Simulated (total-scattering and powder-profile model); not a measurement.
# Ripples and resolution in the pair distribution function of Cr₂CuO₄

Cr₂CuO₄ (space group Fd3̄m, No. 227); a = 8.300 Å (computed by DFT). G(r) was computed from the structure for X-rays, with the data cut at Q = 8, 12 and 24 Å⁻¹.

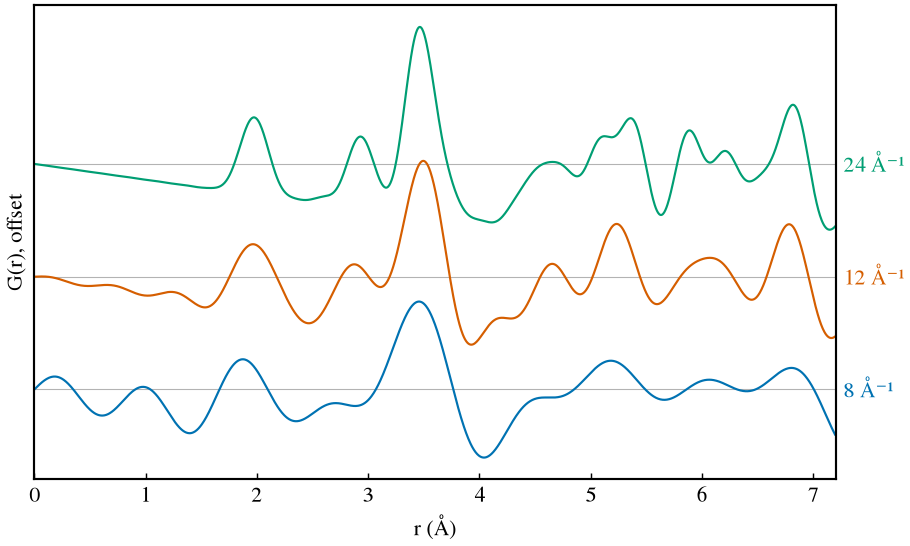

Two distances can be told apart only if they differ by about π/Q_max, which is 0.39 Å at 8 Å⁻¹ and 0.13 Å at 24 Å⁻¹. Thermal motion sets another limit: the pairs at the first distance alone give a peak about 0.30 Å wide, however far the data go. The cut also leaves ripples around every peak, with a period of about 2π/Q_max, 0.79 Å in the lowest curve. They are no distances, though they look like small peaks. The run says nothing on whether this crystal structure is the stable one.
